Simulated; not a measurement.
# AlHO (singlet): PBE, r2SCAN, PBE0, B3LYP, wB97M-V, B2PLYP over vertical spin and charge gaps and displaced geometries, cc-pVDZ

Aim: run AlHO (singlet) with these functionals over vertical spin and charge gaps and displaced geometries, and hold them against the top wave-function level at the same points.

The runs use an electronic-structure code, Gaussian basis; cc-pVDZ, all electrons in the functionals, frozen cores in the correlation of double hybrids and RPA.

To be run: PBE, r2SCAN, PBE0, B3LYP, wB97M-V, B2PLYP, at charge 0, singlet; charge 0, triplet; charge 1, doublet; displaced geometry v1; displaced geometry v2.

31 further runs of the same task are left out: 12 for a known fault of the program, 4 that didn't finish, 15 set aside as unsound or not needed.

### Step 1. The system

The geometry is a PBE0/def2-TZVP stationary point (not a proven minimum).

3 atoms, charge 0, spin multiplicity 1.

Atoms are counted from 1 here; the program's logs count them from 0.

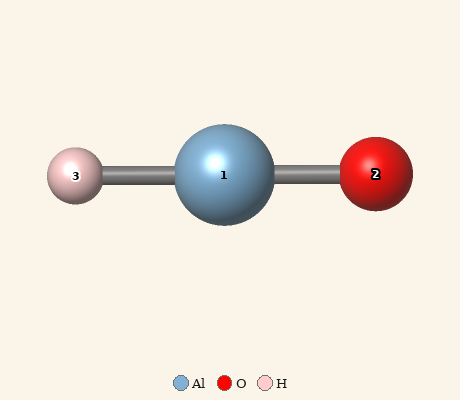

The structure; aluminium light blue, oxygen red, hydrogen pink; atoms are numbered from 1 in the order of the file.

No dispersion term is added; wB97M-V holds VV10 nonlocal correlation. B3LYP takes the VWN-RPA correlation.

The geometry shown and the zero of energy belong to the point charge 0, singlet. The yardstick, RCCSD(T), and other wave-function levels (R restricted, U unrestricted, valence and pair active spaces) come from earlier runs.

### Step 2. PBE, charge 0, singlet

in.yaml

```yaml
crystal:
  periodic: [false, false, false]
  atoms:
    - {symbol: Al, position_ang: [0.000000, 0.000000, 0.008471]}
    - {symbol: O, position_ang: [0.000000, 0.000000, -1.585277]}
    - {symbol: H, position_ang: [0.000000, 0.000000, 1.576806]}
basis:
  gaussian: {orbitals: cc-pVDZ}
hamiltonian: {xc: {name: PBE}}
output: {orbitals: {seedname: orbitals}}
```

Started as:

```bash
dft run in.yaml --threads 1 --pin off --events-out ev --progress --plain --max-ram 2393MiB
```

What it wrote, shortened:

```text
Functional definition: PBE
  name "PBE"
  cite "Perdew, Burke & Ernzerhof, Phys. Rev. Lett. 77, 3865 (1996) doi:10.1103/PhysRevLett.77.3865"
  parent pbe
[...]
446 factors; their error is unknown
[...]
mean field -8653.46933223 eV, -318.0091324274 hartree, gradient 7.6e-5 eV, S^2 0.000000; 0 other end points of the search recorded, 0 dependent functions left out
reference -8653.46936638 eV, -318.0091336824 hartree; 11, 11 occupied and 26, 26 virtual orbitals, 446 factors
Total energy: -8653.46936638 eV, -318.0091336824 hartree
```

Run time: 0.33 s. Hardware: 1 thread of Arm Neoverse V2, shared host.

### Step 3. PBE, charge 0, triplet

Edit in.yaml of step 2 so:

```diff
@@ -8,2 +8,3 @@
   gaussian: {orbitals: cc-pVDZ}
+magnetization: {spin_polarized: true, initial_magnetization: 2}
 hamiltonian: {xc: {name: PBE}}
```

The command is unchanged.

What it wrote, shortened:

```text
Functional definition: PBE
  name "PBE"
  cite "Perdew, Burke & Ernzerhof, Phys. Rev. Lett. 77, 3865 (1996) doi:10.1103/PhysRevLett.77.3865"
  parent pbe
[...]
446 factors; their error is unknown
[...]
mean field -8649.34982634 eV, -317.8577433780 hartree, gradient 1.6e-5 eV, S^2 2.002608; 14 other end points of the search recorded, 0 dependent functions left out
reference -8649.34986184 eV, -317.8577446827 hartree; 12, 10 occupied and 25, 27 virtual orbitals, 446 factors
Total energy: -8649.34986184 eV, -317.8577446827 hartree
```

Run time: 5.5 s. Hardware: 1 thread of Arm Neoverse V2, shared host.

From the report: ⟨S²⟩ of the determinant 2.003 (pure triplet: 2.00).

From charge 0, singlet: +397.5 kJ/mol.

### Step 4. PBE, charge 1, doublet

Edit in.yaml of step 3 so:

```diff
@@ -8,3 +8,4 @@
   gaussian: {orbitals: cc-pVDZ}
-magnetization: {spin_polarized: true, initial_magnetization: 2}
+total_charge: 1
+magnetization: {spin_polarized: true, initial_magnetization: 1}
 hamiltonian: {xc: {name: PBE}}
```

Launched as before.

What it wrote, shortened:

```text
Functional definition: PBE
  name "PBE"
  cite "Perdew, Burke & Ernzerhof, Phys. Rev. Lett. 77, 3865 (1996) doi:10.1103/PhysRevLett.77.3865"
  parent pbe
[...]
446 factors; their error is unknown
[...]
mean field -8643.17469961 eV, -317.6308116563 hartree, gradient 2.2e-5 eV, S^2 0.752323; 9 other end points of the search recorded, 0 dependent functions left out
reference -8643.17473752 eV, -317.6308130496 hartree; 11, 10 occupied and 26, 27 virtual orbitals, 446 factors
Total energy: -8643.17473752 eV, -317.6308130496 hartree
```

It took 2.6 s on 1 thread of Arm Neoverse V2, shared host.

From the report: ⟨S²⟩ of the determinant 0.752 (pure doublet: 0.75).

From charge 0, singlet: +993.3 kJ/mol.

### Step 5. PBE, displaced geometry v1

in.yaml

```yaml
crystal:
  periodic: [false, false, false]
  atoms:
    - {symbol: Al, position_ang: [-0.015433, -0.009008, 0.030111]}
    - {symbol: O, position_ang: [-0.016266, -0.025151, -1.574790]}
    - {symbol: H, position_ang: [0.031698, 0.034159, 1.544679]}
basis:
  gaussian: {orbitals: cc-pVDZ}
hamiltonian: {xc: {name: PBE}}
output: {orbitals: {seedname: orbitals}}
```

Launched as before.

What it wrote, shortened:

```text
Functional definition: PBE
  name "PBE"
  cite "Perdew, Burke & Ernzerhof, Phys. Rev. Lett. 77, 3865 (1996) doi:10.1103/PhysRevLett.77.3865"
  parent pbe
[...]
446 factors; their error is unknown
[...]
mean field -8653.45351699 eV, -318.0085512278 hartree, gradient 7.4e-6 eV, S^2 0.000000; 0 other end points of the search recorded, 0 dependent functions left out
reference -8653.45355117 eV, -318.0085524839 hartree; 11, 11 occupied and 26, 26 virtual orbitals, 446 factors
Total energy: -8653.45355117 eV, -318.0085524839 hartree
```

Run time: 0.36 s. Hardware: 1 thread of Arm Neoverse V2, shared host.

From charge 0, singlet: +1.5 kJ/mol.

### Step 6. PBE, displaced geometry v2

in.yaml

```yaml
crystal:
  periodic: [false, false, false]
  atoms:
    - {symbol: Al, position_ang: [0.084376, 0.005225, 0.003469]}
    - {symbol: O, position_ang: [-0.080498, 0.013599, -1.578686]}
    - {symbol: H, position_ang: [-0.003878, -0.018825, 1.575217]}
basis:
  gaussian: {orbitals: cc-pVDZ}
hamiltonian: {xc: {name: PBE}}
output: {orbitals: {seedname: orbitals}}
```

Same command.

What it wrote, shortened:

```text
Functional definition: PBE
  name "PBE"
  cite "Perdew, Burke & Ernzerhof, Phys. Rev. Lett. 77, 3865 (1996) doi:10.1103/PhysRevLett.77.3865"
  parent pbe
[...]
446 factors; their error is unknown
[...]
mean field -8653.44655807 eV, -318.0082954924 hartree, gradient 1.0e-5 eV, S^2 0.000000; 0 other end points of the search recorded, 0 dependent functions left out
reference -8653.44659210 eV, -318.0082967430 hartree; 11, 11 occupied and 26, 26 virtual orbitals, 446 factors
Total energy: -8653.44659210 eV, -318.0082967430 hartree
```

Wall time 0.34 s (1 thread of Arm Neoverse V2, shared host).

From charge 0, singlet: +2.2 kJ/mol.

### Step 7. r2SCAN, charge 0, singlet

in.yaml

```yaml
crystal:
  periodic: [false, false, false]
  atoms:
    - {symbol: Al, position_ang: [0.000000, 0.000000, 0.008471]}
    - {symbol: O, position_ang: [0.000000, 0.000000, -1.585277]}
    - {symbol: H, position_ang: [0.000000, 0.000000, 1.576806]}
basis:
  gaussian: {orbitals: cc-pVDZ}
hamiltonian: {xc: {name: r2SCAN}}
output: {forces: true}
```

Launched as before.

What it wrote, shortened:

```text
Functional definition: r2SCAN
  name "r2SCAN"
  cite "Furness, Kaplan, Ning, Perdew & Sun, J. Phys. Chem. Lett. 11, 8208 (2020) doi:10.1021/acs.jpclett.0c02405"
  cite "Furness, Kaplan, Ning, Perdew & Sun, J. Phys. Chem. Lett. 11, 9248 (2020) doi:10.1021/acs.jpclett.0c03077"
  parent r2scan
[...]
446 factors; their error is unknown
[...]
reference -8657.50295457 eV, -318.1573653142 hartree; 11, 11 occupied and 26, 26 virtual orbitals, 446 factors
Total energy: -8657.50295457 eV, -318.1573653142 hartree
Atom 0 at     0.000000     0.000000     0.008471 Å, force     0.000000     0.000000     1.513233 eV/Å
Atom 1 at     0.000000     0.000000    -1.585277 Å, force    -0.000000    -0.000000    -1.638354 eV/Å
Atom 2 at     0.000000     0.000000     1.576806 Å, force    -0.000000    -0.000000     0.125120 eV/Å
Dipole moment:     0.000000    -0.000000     0.871570 e Å
```

Wall time 1 s (1 thread of Arm Neoverse V2, shared host).

### Step 8. r2SCAN, charge 0, triplet

Edit in.yaml of step 7 so:

```diff
@@ -8,3 +8,3 @@
   gaussian: {orbitals: cc-pVDZ}
+magnetization: {spin_polarized: true, initial_magnetization: 2}
 hamiltonian: {xc: {name: r2SCAN}}
-output: {forces: true}
```

The command is unchanged.

What it wrote, shortened:

```text
Functional definition: r2SCAN
  name "r2SCAN"
  cite "Furness, Kaplan, Ning, Perdew & Sun, J. Phys. Chem. Lett. 11, 8208 (2020) doi:10.1021/acs.jpclett.0c02405"
  cite "Furness, Kaplan, Ning, Perdew & Sun, J. Phys. Chem. Lett. 11, 9248 (2020) doi:10.1021/acs.jpclett.0c03077"
  parent r2scan
[...]
446 factors; their error is unknown
[...]
mean field -8653.60511490 eV, -318.0141223483 hartree, gradient 6.4e-6 eV, S^2 2.007132; 13 other end points of the search recorded, 0 dependent functions left out
reference -8653.60512857 eV, -318.0141228509 hartree; 12, 10 occupied and 25, 27 virtual orbitals, 446 factors
Total energy: -8653.60512857 eV, -318.0141228509 hartree
```

Wall time 10 s (1 thread of Arm Neoverse V2, shared host).

From the report: ⟨S²⟩ of the determinant 2.007 (pure triplet: 2.00).

From charge 0, singlet: +376.1 kJ/mol.

### Step 9. r2SCAN, charge 1, doublet

Edit in.yaml of step 8 so:

```diff
@@ -8,3 +8,5 @@
   gaussian: {orbitals: cc-pVDZ}
-magnetization: {spin_polarized: true, initial_magnetization: 2}
+total_charge: 1
+magnetization: {spin_polarized: true, initial_magnetization: 1}
 hamiltonian: {xc: {name: r2SCAN}}
+output: {forces: true}
```

The command is unchanged.

What it wrote:

```text
Functional definition: r2SCAN
  name "r2SCAN"
  cite "Furness, Kaplan, Ning, Perdew & Sun, J. Phys. Chem. Lett. 11, 8208 (2020) doi:10.1021/acs.jpclett.0c02405"
  cite "Furness, Kaplan, Ning, Perdew & Sun, J. Phys. Chem. Lett. 11, 9248 (2020) doi:10.1021/acs.jpclett.0c03077"
  parent r2scan
  parameter k0 = 0.174
  parameter k1 = 0.065
  parameter a1 = 4.9479
  exchange = r2scan_x(k0 = k0, k1 = k1, a1 = a1)
  correlation = r2scan_c
446 factors; their error is unknown
mean field evaluation 1: about -8611.5446 eV, gradient 8.3e1 eV
mean field evaluation 2: about -8342.8539 eV, gradient 1.5e2 eV
mean field evaluation 4: about -8616.0051 eV, gradient 7.8e1 eV
mean field evaluation 8: about -8647.4611 eV, gradient 7.1e-1 eV
mean field evaluation 16: about -8647.4415 eV, gradient 8.8e-4 eV
mean field evaluation 32: about -8647.4405 eV, gradient 1.3e-2 eV
mean field evaluation 64: about -8647.4415 eV, gradient 2.8e-5 eV
mean field -8647.44148437 eV, -317.7876131044 hartree, gradient 2.8e-5 eV, S^2 0.753503; 6 other end points of the search recorded, 0 dependent functions left out
the calculation of the forces begins
reference -8647.44149944 eV, -317.7876136580 hartree; 11, 10 occupied and 26, 27 virtual orbitals, 446 factors
Total energy: -8647.44149944 eV, -317.7876136580 hartree
Atom 0 at     0.000000     0.000000     0.008471 Å, force     0.000000     0.000000     6.333041 eV/Å
Atom 1 at     0.000000     0.000000    -1.585277 Å, force     0.000000    -0.000000    -6.154466 eV/Å
Atom 2 at     0.000000     0.000000     1.576806 Å, force    -0.000000    -0.000000    -0.178575 eV/Å
Dipole moment:     0.000000    -0.000000     0.752016 e Å
```

It took 4.6 s on 1 thread of Arm Neoverse V2, shared host.

From the report: ⟨S²⟩ of the determinant 0.754 (pure doublet: 0.75).

From charge 0, singlet: +970.8 kJ/mol.

### Step 10. r2SCAN, displaced geometry v1

in.yaml

```yaml
crystal:
  periodic: [false, false, false]
  atoms:
    - {symbol: Al, position_ang: [-0.015433, -0.009008, 0.030111]}
    - {symbol: O, position_ang: [-0.016266, -0.025151, -1.574790]}
    - {symbol: H, position_ang: [0.031698, 0.034159, 1.544679]}
basis:
  gaussian: {orbitals: cc-pVDZ}
hamiltonian: {xc: {name: r2SCAN}}
```

Launched as before.

What it wrote, shortened:

```text
Functional definition: r2SCAN
  name "r2SCAN"
  cite "Furness, Kaplan, Ning, Perdew & Sun, J. Phys. Chem. Lett. 11, 8208 (2020) doi:10.1021/acs.jpclett.0c02405"
  cite "Furness, Kaplan, Ning, Perdew & Sun, J. Phys. Chem. Lett. 11, 9248 (2020) doi:10.1021/acs.jpclett.0c03077"
  parent r2scan
[...]
446 factors; their error is unknown
[...]
mean field -8657.49002884 eV, -318.1568903023 hartree, gradient 5.8e-5 eV, S^2 0.000000; 0 other end points of the search recorded, 0 dependent functions left out
reference -8657.49003955 eV, -318.1568906961 hartree; 11, 11 occupied and 26, 26 virtual orbitals, 446 factors
Total energy: -8657.49003955 eV, -318.1568906961 hartree
```

Run time: 0.88 s. Hardware: 1 thread of Arm Neoverse V2, shared host.

From charge 0, singlet: +1.2 kJ/mol.

### Step 11. r2SCAN, displaced geometry v2

in.yaml

```yaml
crystal:
  periodic: [false, false, false]
  atoms:
    - {symbol: Al, position_ang: [0.084376, 0.005225, 0.003469]}
    - {symbol: O, position_ang: [-0.080498, 0.013599, -1.578686]}
    - {symbol: H, position_ang: [-0.003878, -0.018825, 1.575217]}
basis:
  gaussian: {orbitals: cc-pVDZ}
hamiltonian: {xc: {name: r2SCAN}}
output: {forces: true}
```

Same command.

What it wrote, shortened:

```text
Functional definition: r2SCAN
  name "r2SCAN"
  cite "Furness, Kaplan, Ning, Perdew & Sun, J. Phys. Chem. Lett. 11, 8208 (2020) doi:10.1021/acs.jpclett.0c02405"
  cite "Furness, Kaplan, Ning, Perdew & Sun, J. Phys. Chem. Lett. 11, 9248 (2020) doi:10.1021/acs.jpclett.0c03077"
  parent r2scan
[...]
446 factors; their error is unknown
[...]
reference -8657.48021928 eV, -318.1565298076 hartree; 11, 11 occupied and 26, 26 virtual orbitals, 446 factors
Total energy: -8657.48021928 eV, -318.1565298076 hartree
Atom 0 at     0.084376     0.005225     0.003469 Å, force    -0.094392    -0.026550     1.751176 eV/Å
Atom 1 at    -0.080498     0.013599    -1.578686 Å, force    -0.045785     0.018422    -1.803876 eV/Å
Atom 2 at    -0.003878    -0.018825     1.575217 Å, force     0.140178     0.008127     0.052700 eV/Å
Dipole moment:     0.135818    -0.001702     0.862883 e Å
```

It took 1 s on 1 thread of Arm Neoverse V2, shared host.

From charge 0, singlet: +2.2 kJ/mol.

### Step 12. PBE0, charge 0, singlet

in.yaml

```yaml
crystal:
  periodic: [false, false, false]
  atoms:
    - {symbol: Al, position_ang: [0.000000, 0.000000, 0.008471]}
    - {symbol: O, position_ang: [0.000000, 0.000000, -1.585277]}
    - {symbol: H, position_ang: [0.000000, 0.000000, 1.576806]}
basis:
  gaussian: {orbitals: cc-pVDZ}
hamiltonian: {xc: {name: PBE0}}
output: {forces: true, orbitals: {seedname: orbitals}}
```

Same command.

What it wrote, shortened:

```text
Functional definition: PBE0
  name "PBE0"
  cite "Adamo & Barone, J. Chem. Phys. 110, 6158 (1999) doi:10.1063/1.478522"
  cite "Perdew, Burke & Ernzerhof, Phys. Rev. Lett. 77, 3865 (1996) doi:10.1103/PhysRevLett.77.3865"
  parent pbe
[...]
351 factors; integrals over basis functions are off by at most 1.1e-3 eV
[...]
reference -8653.78534499 eV, -318.0207456821 hartree; 11, 11 occupied and 26, 26 virtual orbitals, 351 factors
Total energy: -8653.78534499 eV, -318.0207456821 hartree
Atom 0 at     0.000000     0.000000     0.008471 Å, force    -0.000000    -0.000000     1.255149 eV/Å
Atom 1 at     0.000000     0.000000    -1.585277 Å, force     0.000000     0.000000    -1.371971 eV/Å
Atom 2 at     0.000000     0.000000     1.576806 Å, force     0.000000     0.000000     0.116821 eV/Å
Dipole moment:     0.000000    -0.000000     0.915636 e Å
```

It took 0.48 s on 1 thread of Arm Neoverse V2, shared host.

### Step 13. PBE0, charge 0, triplet

Edit in.yaml of step 12 so:

```diff
@@ -8,3 +8,4 @@
   gaussian: {orbitals: cc-pVDZ}
+magnetization: {spin_polarized: true, initial_magnetization: 2}
 hamiltonian: {xc: {name: PBE0}}
-output: {forces: true, orbitals: {seedname: orbitals}}
+output: {orbitals: {seedname: orbitals}}
```

Same command.

What it wrote, shortened:

```text
Functional definition: PBE0
  name "PBE0"
  cite "Adamo & Barone, J. Chem. Phys. 110, 6158 (1999) doi:10.1063/1.478522"
  cite "Perdew, Burke & Ernzerhof, Phys. Rev. Lett. 77, 3865 (1996) doi:10.1103/PhysRevLett.77.3865"
  parent pbe
[...]
351 factors; integrals over basis functions are off by at most 1.1e-3 eV
[...]
mean field -8650.04016808 eV, -317.8831129693 hartree, gradient 4.4e-6 eV, S^2 2.004253; 6 other end points of the search recorded, 0 dependent functions left out
reference -8650.04019484 eV, -317.8831139527 hartree; 12, 10 occupied and 25, 27 virtual orbitals, 351 factors
Total energy: -8650.04019484 eV, -317.8831139527 hartree
```

It took 2.9 s on 1 thread of Arm Neoverse V2, shared host.

From the report: ⟨S²⟩ of the determinant 2.004 (pure triplet: 2.00).

From charge 0, singlet: +361.4 kJ/mol.

The fields below are evaluated on a grid from the run's orbitals.

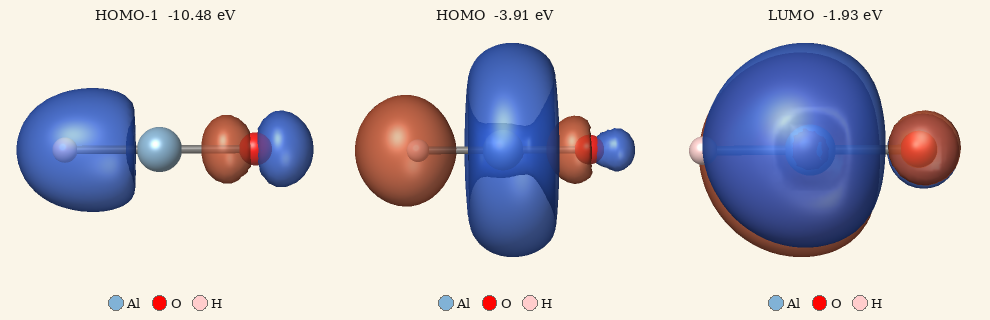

Frontier orbitals at PBE0/cc-pVDZ (alpha spin); each surface holds 70 % of the orbital's density, blue and red mark the sign.

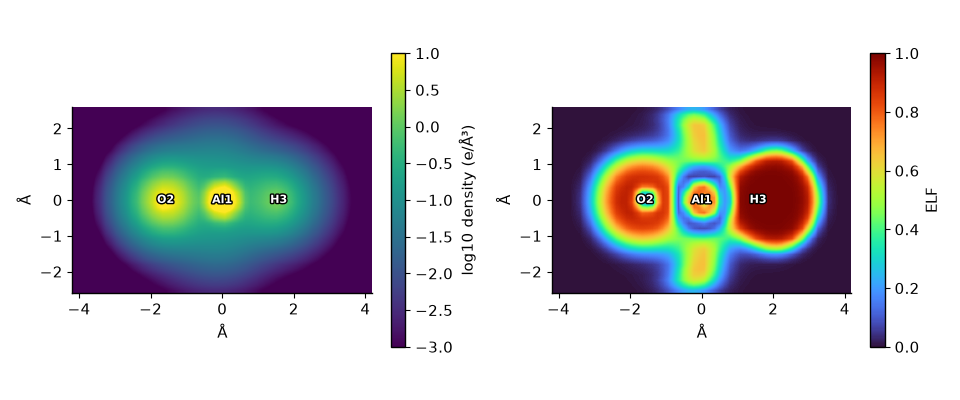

Density (left) and ELF (right) in a plane through or near 3 of the atoms.

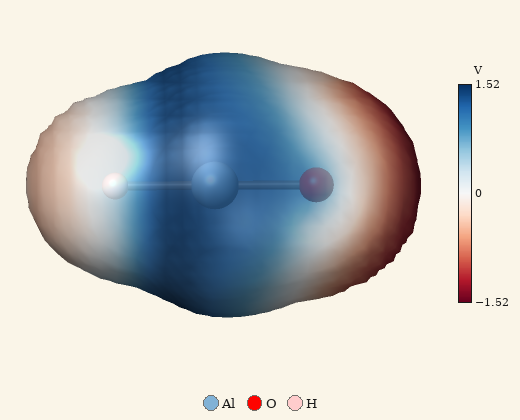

Electrostatic potential on the surface of density 0.002 e/bohr³; red is low, blue high. It runs from -1.32 V near O2 to 1.52 V near Al1.

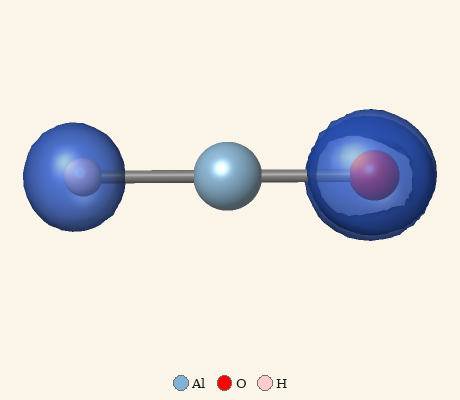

Spin density at ±0.08 e/Å³ (alpha excess blue, beta excess red).

### Step 14. PBE0, charge 1, doublet

Edit in.yaml of step 13 so:

```diff
@@ -8,4 +8,5 @@
   gaussian: {orbitals: cc-pVDZ}
-magnetization: {spin_polarized: true, initial_magnetization: 2}
+total_charge: 1
+magnetization: {spin_polarized: true, initial_magnetization: 1}
 hamiltonian: {xc: {name: PBE0}}
-output: {orbitals: {seedname: orbitals}}
+output: {forces: true, orbitals: {seedname: orbitals}}
```

The command is unchanged.

What it wrote:

```text
Functional definition: PBE0
  name "PBE0"
  cite "Adamo & Barone, J. Chem. Phys. 110, 6158 (1999) doi:10.1063/1.478522"
  cite "Perdew, Burke & Ernzerhof, Phys. Rev. Lett. 77, 3865 (1996) doi:10.1103/PhysRevLett.77.3865"
  parent pbe
  parameter a = 0.25
  parameter kappa = 0.804
  parameter beta = 0.06672455060314922
  exchange = (1 - a)*pbe_x(kappa = kappa, mu = beta*pi^2/3) + a*exact_x
  correlation = pbe_c(beta = beta)
351 factors; integrals over basis functions are off by at most 1.1e-3 eV
mean field evaluation 1: about -8609.7513 eV, gradient 8.1e1 eV
mean field evaluation 2: about -8372.0581 eV, gradient 1.4e2 eV
mean field evaluation 4: about -8632.7083 eV, gradient 4.5e1 eV
mean field evaluation 8: about -8643.8432 eV, gradient 8.7e-1 eV
mean field evaluation 16: about -8643.8852 eV, gradient 6.1e-4 eV
mean field evaluation 32: about -8642.9360 eV, gradient 1.9e-5 eV
mean field -8643.88516720 eV, -317.6569208588 hartree, gradient 3.0e-5 eV, S^2 0.752661; 4 other end points of the search recorded, 0 dependent functions left out
the calculation of the forces begins
reference -8643.88519543 eV, -317.6569218963 hartree; 11, 10 occupied and 26, 27 virtual orbitals, 351 factors
Total energy: -8643.88519543 eV, -317.6569218963 hartree
Atom 0 at     0.000000     0.000000     0.008471 Å, force    -0.000000    -0.000000     6.213905 eV/Å
Atom 1 at     0.000000     0.000000    -1.585277 Å, force     0.000000     0.000000    -6.078517 eV/Å
Atom 2 at     0.000000     0.000000     1.576806 Å, force     0.000000     0.000000    -0.135387 eV/Å
Dipole moment:     0.000000    -0.000000     0.774180 e Å
```

Wall time 2 s (1 thread of Arm Neoverse V2, shared host).

From the report: ⟨S²⟩ of the determinant 0.753 (pure doublet: 0.75).

From charge 0, singlet: +955.2 kJ/mol.

Orbitals, density, ELF and potential are computed afterwards from the orbital file.

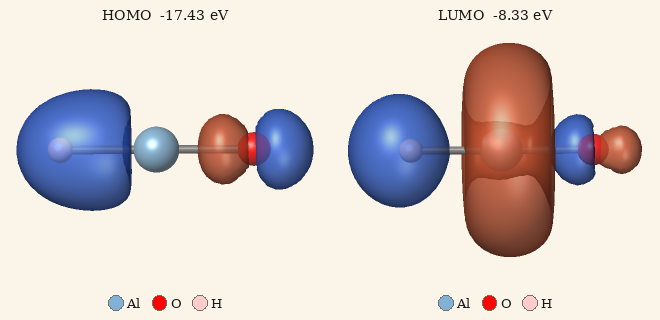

Frontier orbitals at PBE0/cc-pVDZ (alpha spin); each surface holds 70 % of the orbital's density, blue and red mark the sign.

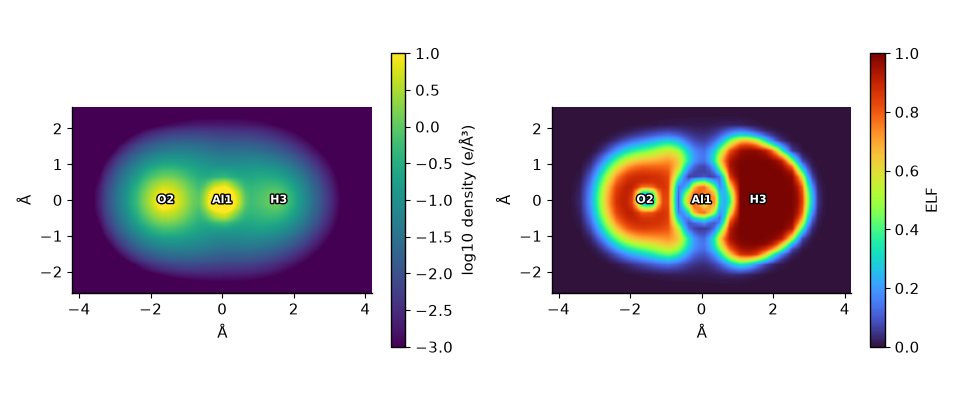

Density (left) and ELF (right) in a plane through or near 3 of the atoms.

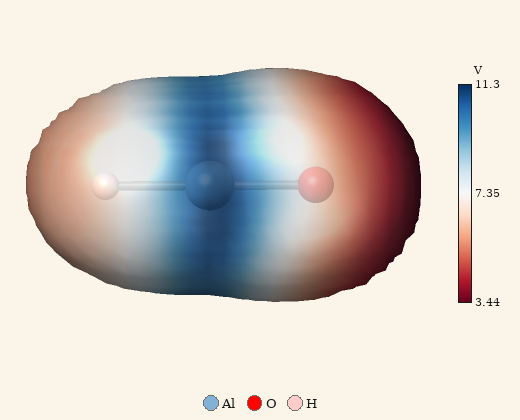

The potential that a unit positive charge feels on the 0.002 e/bohr³ surface, from 3.44 V near O2 to 11.27 V near Al1.

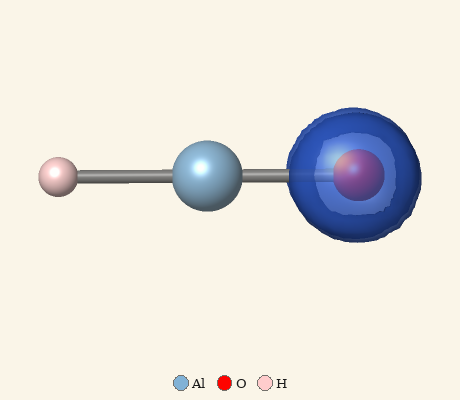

Spin density at ±0.08 e/Å³ (alpha excess blue, beta excess red).

(Part 1 of 3 ends here.)
